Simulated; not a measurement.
**C₂H₅FGaN: single points with varied inputs**

How do the results and run time of C₂H₅FGaN respond when the settings are drawn wide?

The runs use an electronic-structure code, Gaussian basis; the settings change from run to run.

**1. The relaxed structure**

The geometry comes from an earlier relaxation with PBE0-D4 in a triple-zeta def2 set; it is a stationary point, not always the lowest conformer.

10 atoms, charge 0, spin multiplicity 1.

Atoms are counted from 1 here; the program's logs count them from 0.

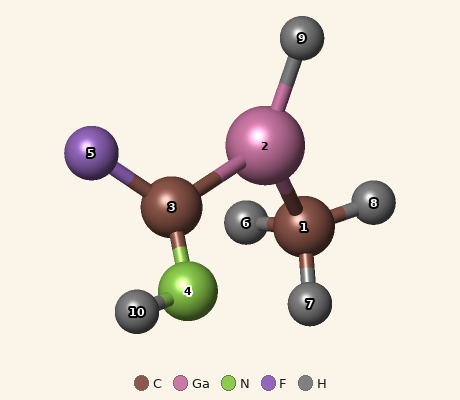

The geometry (carbon brown, gallium pink, nitrogen green, fluorine purple, hydrogen grey); atoms are numbered from 1 in the order of the file.

**2. revPBE0/6-31G***

This run has D3(BJ) with three-body dispersion.

Contents of in.yaml:

```yaml
crystal:
  periodic: [false, false, false]
  atoms:
    - {symbol: C, position_ang: [-1.626356, -0.829673, -0.064691]}
    - {symbol: Ga, position_ang: [-0.154864, -0.020414, 0.933914]}
    - {symbol: C, position_ang: [1.431202, 0.562175, -0.134479]}
    - {symbol: N, position_ang: [1.294978, 1.278190, -1.149246]}
    - {symbol: F, position_ang: [2.672630, 0.204910, 0.311809]}
    - {symbol: H, position_ang: [-1.401290, -1.885027, -0.246884]}
    - {symbol: H, position_ang: [-1.723340, -0.343157, -1.036965]}
    - {symbol: H, position_ang: [-2.574187, -0.773457, 0.470856]}
    - {symbol: H, position_ang: [-0.107129, 0.246426, 2.476512]}
    - {symbol: H, position_ang: [2.188345, 1.560016, -1.560837]}
basis:
  gaussian: {orbitals: "6-31G*"}
hamiltonian: {xc: {name: revPBE0}, dispersion: d3bjatm}
output: {forces: true}
```

On the command line:

```sh
$ dft run in.yaml --threads 2 --pin off --events-out ev --progress --plain --max-ram 22528MiB --backend cpu
```

Log (excerpt; [...] marks lines left out):

```text
Functional definition: revPBE0
  name "revPBE0"
  cite "Zhang & Yang, Phys. Rev. Lett. 80, 890 (1998) doi:10.1103/PhysRevLett.80.890"
  cite "Adamo & Barone, J. Chem. Phys. 110, 6158 (1999) doi:10.1063/1.478522"
  cite "Perdew, Burke & Ernzerhof, Phys. Rev. Lett. 77, 3865 (1996) doi:10.1103/PhysRevLett.77.3865"
[...]
1020 factors; integrals over basis functions are off by at most 1.0e-3 eV
[...]
mean field -58725.35208812 eV, -2158.1168837652 hartree, gradient 2.9e-5 eV, S^2 0.000000; 0 other end points of the search recorded, 0 dependent functions left out
[...]
reference -58725.35213002 eV, -2158.1168853048 hartree; 32, 32 occupied and 73, 73 virtual orbitals, 1020 factors
Total energy: -58725.72133819 eV, -2158.1304534549 hartree
Atom 0 at    -1.626356    -0.829673    -0.064691 Å, force     0.009998    -0.006532     0.015996 eV/Å
Atom 1 at    -0.154864    -0.020414     0.933914 Å, force     0.063129     0.040629    -0.094927 eV/Å
Atom 2 at     1.431202     0.562175    -0.134479 Å, force     0.044708    -0.378194     0.558904 eV/Å
Atom 3 at     1.294978     1.278190    -1.149246 Å, force    -0.317968     0.442861    -0.614023 eV/Å
Atom 4 at     2.672630     0.204910     0.311809 Å, force     0.170239    -0.066017     0.094174 eV/Å
Atom 5 at    -1.401290    -1.885027    -0.246884 Å, force     0.022135    -0.108869    -0.020110 eV/Å
Atom 6 at    -1.723340    -0.343157    -1.036965 Å, force    -0.007362     0.056350    -0.090801 eV/Å
Atom 7 at    -2.574187    -0.773457     0.470856 Å, force    -0.106501     0.012444     0.056656 eV/Å
Atom 8 at    -0.107129     0.246426     2.476512 Å, force     0.009375     0.015231     0.095446 eV/Å
Atom 9 at     2.188345     1.560016    -1.560837 Å, force     0.112246    -0.007903    -0.001316 eV/Å
Dipole moment:    -0.121805    -0.157801     0.055237 e Å
```

Wall time 4 s (2 threads of AMD EPYC 7R13, shared host); peak memory 0.27 GiB.

Largest force 0.821 eV/Å, dipole 0.99 D.

**3. B2PLYP/def2-TZVPD**

This run has coordinates scaled by 0.92, density fitting with def2-universal-jkfit, a grid of angular degree 23, high accuracy.

Contents of in.yaml:

```yaml
crystal:
  periodic: [false, false, false]
  atoms:
    - {symbol: C, position_ang: [-1.496247, -0.763299, -0.059515]}
    - {symbol: Ga, position_ang: [-0.142475, -0.018781, 0.859200]}
    - {symbol: C, position_ang: [1.316706, 0.517201, -0.123720]}
    - {symbol: N, position_ang: [1.191380, 1.175935, -1.057306]}
    - {symbol: F, position_ang: [2.458820, 0.188517, 0.286864]}
    - {symbol: H, position_ang: [-1.289187, -1.734225, -0.227133]}
    - {symbol: H, position_ang: [-1.585473, -0.315704, -0.954008]}
    - {symbol: H, position_ang: [-2.368252, -0.711580, 0.433188]}
    - {symbol: H, position_ang: [-0.098559, 0.226712, 2.278391]}
    - {symbol: H, position_ang: [2.013277, 1.435215, -1.435970]}
basis:
  gaussian: {orbitals: def2-TZVPD, fitting: {mean_field: def2-universal-jkfit}, final_grid: {core_spheres: 8, valence_spheres: 7, degree: 23}}
hamiltonian: {xc: {name: B2PLYP}}
accuracy: high
output: {forces: true}
```

The command is unchanged.

Log (excerpt; [...] marks lines left out):

```text
Functional definition: B2PLYP
  name "B2PLYP"
  cite "Grimme, J. Chem. Phys. 124, 034108 (2006) doi:10.1063/1.2148954"
  cite "Becke, Phys. Rev. A 38, 3098 (1988) doi:10.1103/PhysRevA.38.3098"
  cite "Lee, Yang & Parr, Phys. Rev. B 37, 785 (1988) doi:10.1103/PhysRevB.37.785"
[...]
660 factors; integrals over basis functions are off by at most 1.6e0 eV
[...]
mean field -58716.89494240 eV, -2157.8060893923 hartree, gradient 2.5e-8 eV, S^2 0.000000; 0 other end points of the search recorded, 0 dependent functions left out
13 core orbitals not correlated: weight in the atoms' cores, before any rotation towards them, 1.000 or more for the frozen orbitals, at most 0.000 for the correlated occupied ones
reference -58716.89497437 eV, -2157.8060905672 hartree; 19, 19 occupied and 218, 218 virtual orbitals, 660 factors
second order -32.77771072 eV of doubles, -0.00000000 eV of singles
[...]
Atom 0 at    -1.496247    -0.763299    -0.059515 Å, force    -0.018279     0.248006     0.375392 eV/Å
Atom 1 at    -0.142475    -0.018781     0.859200 Å, force    -0.012862     0.163355     1.340098 eV/Å
Atom 2 at     1.316706     0.517201    -0.123720 Å, force    -1.709930    -4.073447     5.635983 eV/Å
Atom 3 at     1.191380     1.175935    -1.057306 Å, force    -4.837214     5.384159    -7.581675 eV/Å
Atom 4 at     2.458820     0.188517     0.286864 Å, force     5.881935    -1.790161     2.228728 eV/Å
Atom 5 at    -1.289187    -1.734225    -0.227133 Å, force     0.700186    -3.574919    -0.651276 eV/Å
Atom 6 at    -1.585473    -0.315704    -0.954008 Å, force    -0.373250     1.605607    -3.338369 eV/Å
Atom 7 at    -2.368252    -0.711580     0.433188 Å, force    -3.306291     0.113191     1.739838 eV/Å
Atom 8 at    -0.098559     0.226712     2.278391 Å, force     0.023370     0.412042     2.394607 eV/Å
Atom 9 at     2.013277     1.435215    -1.435970 Å, force     3.652334     1.512168    -2.143325 eV/Å
Dipole moment:    -0.059484    -0.149258     0.038660 e Å
```

It took 17 s on 2 threads of AMD EPYC 7R13, shared host; peak memory 0.7 GiB.

Largest force 10.482 eV/Å, dipole 0.79 D.

**4. LC-wPBE/6-31G***

Set apart from the defaults: charge -1, multiplicity 2.

Contents of in.yaml:

```yaml
crystal:
  periodic: [false, false, false]
  atoms:
    - {symbol: C, position_ang: [-1.626356, -0.829673, -0.064691]}
    - {symbol: Ga, position_ang: [-0.154864, -0.020414, 0.933914]}
    - {symbol: C, position_ang: [1.431202, 0.562175, -0.134479]}
    - {symbol: N, position_ang: [1.294978, 1.278190, -1.149246]}
    - {symbol: F, position_ang: [2.672630, 0.204910, 0.311809]}
    - {symbol: H, position_ang: [-1.401290, -1.885027, -0.246884]}
    - {symbol: H, position_ang: [-1.723340, -0.343157, -1.036965]}
    - {symbol: H, position_ang: [-2.574187, -0.773457, 0.470856]}
    - {symbol: H, position_ang: [-0.107129, 0.246426, 2.476512]}
    - {symbol: H, position_ang: [2.188345, 1.560016, -1.560837]}
basis:
  gaussian: {orbitals: "6-31G*"}
total_charge: -1
magnetization: {spin_polarized: true, initial_magnetization: 1}
hamiltonian: {xc: {name: LC-wPBE}}
```

Launched as before.

Log (excerpt; [...] marks lines left out):

```text
Functional definition: LC-wPBE
  name "LC-wPBE"
  cite "Vydrov & Scuseria, J. Chem. Phys. 125, 234109 (2006) doi:10.1063/1.2409292"
  cite "Heyd & Scuseria, J. Chem. Phys. 120, 7274 (2004) doi:10.1063/1.1668634"
  cite "Ernzerhof & Perdew, J. Chem. Phys. 109, 3313 (1998) doi:10.1063/1.476928"
  cite "Perdew, Burke & Ernzerhof, Phys. Rev. Lett. 77, 3865 (1996) doi:10.1103/PhysRevLett.77.3865"
  parent pbe
[...]
1250 factors; their error is unknown
374 factors; integrals over basis functions are off by at most 1.3e-5 eV
[...]
mean field -58721.26627754 eV, -2157.9667329956 hartree, gradient 5.5e-5 eV, S^2 0.758192; 0 other end points of the search recorded, 0 dependent functions left out
reference -58721.26627755 eV, -2157.9667329961 hartree; 33, 32 occupied and 72, 73 virtual orbitals, 1250 factors
Total energy: -58721.26627755 eV, -2157.9667329961 hartree
```

Run time: 4.9 s. Hardware: 2 threads of AMD EPYC 7R13, shared host; peak memory 0.3 GiB.

⟨S²⟩ 0.758.

**5. r2SCANh/cc-pVDZ**

Set apart from the defaults: charge +1, multiplicity 2, D3(BJ) with three-body dispersion, high accuracy.

in.yaml: that of step 4 with these lines changed.

```diff
@@ -14,5 +14,6 @@
 basis:
-  gaussian: {orbitals: "6-31G*"}
-total_charge: -1
+  gaussian: {orbitals: cc-pVDZ}
+total_charge: 1
 magnetization: {spin_polarized: true, initial_magnetization: 1}
-hamiltonian: {xc: {name: LC-wPBE}}
+hamiltonian: {xc: {name: r2SCANh}, dispersion: d3bjatm}
+accuracy: high
```

Launched as before.

Log (excerpt; [...] marks lines left out):

```text
Functional definition: r2SCANh
  name "r2SCANh"
  cite "Bursch, Neugebauer, Ehlert & Grimme, J. Chem. Phys. 156, 134105 (2022) doi:10.1063/5.0086040"
  cite "Furness, Kaplan, Ning, Perdew & Sun, J. Phys. Chem. Lett. 11, 8208 (2020) doi:10.1021/acs.jpclett.0c02405"
  cite "Furness, Kaplan, Ning, Perdew & Sun, J. Phys. Chem. Lett. 11, 9248 (2020) doi:10.1021/acs.jpclett.0c03077"
  parent r2scan
[...]
2517 factors; integrals over basis functions are off by at most 8.6e-9 eV
[...]
mean field -58724.91797424 eV, -2158.1009303742 hartree, gradient 3.9e-8 eV, S^2 0.760413; 12 other end points of the search recorded, 0 dependent functions left out
reference -58724.91797695 eV, -2158.1009304738 hartree; 32, 31 occupied and 76, 77 virtual orbitals, 2517 factors
Total energy: -58724.96989984 eV, -2158.1028386047 hartree
```

Wall time 63 s (2 threads of AMD EPYC 7R13, shared host); peak memory 0.99 GiB.

⟨S²⟩ 0.760.

**6. B97M-V/cc-pVTZ**

Options: the search for lower states set to off.

in.yaml: that of step 5 with these lines changed.

```diff
@@ -14,6 +14,5 @@
 basis:
-  gaussian: {orbitals: cc-pVDZ}
-total_charge: 1
-magnetization: {spin_polarized: true, initial_magnetization: 1}
-hamiltonian: {xc: {name: r2SCANh}, dispersion: d3bjatm}
-accuracy: high
+  gaussian: {orbitals: cc-pVTZ}
+hamiltonian: {xc: {name: B97M-V}}
+scf: {lower_state_search: off}
+output: {forces: true}
```

Launched as before.

Log (excerpt; [...] marks lines left out):

```text
Functional definition: B97M-V
  name "B97M-V"
  cite "Mardirossian & Head-Gordon, J. Chem. Phys. 142, 074111 (2015) doi:10.1063/1.4907719"
  cite "Becke, J. Chem. Phys. 107, 8554 (1997) doi:10.1063/1.475007"
  cite "Vydrov & Van Voorhis, J. Chem. Phys. 133, 244103 (2010) doi:10.1063/1.3521275"
  # Of w^i u^j: cxij and so on, Table III.
[...]
  gx(w, u) = cx00 + cx01*u + cx02*u^2 + (cx10 + cx11*u)*w
  gss(w, u) = css00 + css02*u^2 + css10*w + (css32*w^3 + css42*w^4)*u^2
  gos(w, u) = cos00 + cos01*u + cos03*u^3 + cos10*w + cos32*w^3*u^2
[...]
      + integral(e_c_pw_mod_opposite_spin*gos(b97_w_opposite, b97_u_opposite)) + vv10(b, c)
[...]
1312 factors; their error is unknown
[...]
mean field -58731.91180831 eV, -2158.3579490358 hartree, gradient 7.0e-6 eV, S^2 0.000000; 0 other end points of the search recorded, 0 dependent functions left out
[...]
Atom 1 at    -0.154864    -0.020414     0.933914 Å, force     0.021280     0.007928    -0.047462 eV/Å
Atom 2 at     1.431202     0.562175    -0.134479 Å, force    -0.050734    -0.011473     0.030758 eV/Å
Atom 3 at     1.294978     1.278190    -1.149246 Å, force     0.038955     0.092875    -0.155653 eV/Å
Atom 4 at     2.672630     0.204910     0.311809 Å, force     0.115399    -0.029468     0.047231 eV/Å
Atom 5 at    -1.401290    -1.885027    -0.246884 Å, force    -0.060510     0.182797     0.017507 eV/Å
Atom 6 at    -1.723340    -0.343157    -1.036965 Å, force    -0.000095    -0.112870     0.170384 eV/Å
Atom 7 at    -2.574187    -0.773457     0.470856 Å, force     0.160485    -0.032115    -0.128844 eV/Å
Atom 8 at    -0.107129     0.246426     2.476512 Å, force    -0.003491    -0.006867     0.012613 eV/Å
Atom 9 at     2.188345     1.560016    -1.560837 Å, force    -0.107755    -0.061244     0.098085 eV/Å
Dipole moment:    -0.165058    -0.152173     0.034598 e Å
Checks for a lower state left out: stability, starts, cluster_reference, orbital_swaps, neighbouring_geometries, increment
```

It took 11 s on 2 threads of AMD EPYC 7R13, shared host; peak memory 0.36 GiB.

Largest force 0.208 eV/Å, dipole 1.09 D.

[end of part 1 of 2]
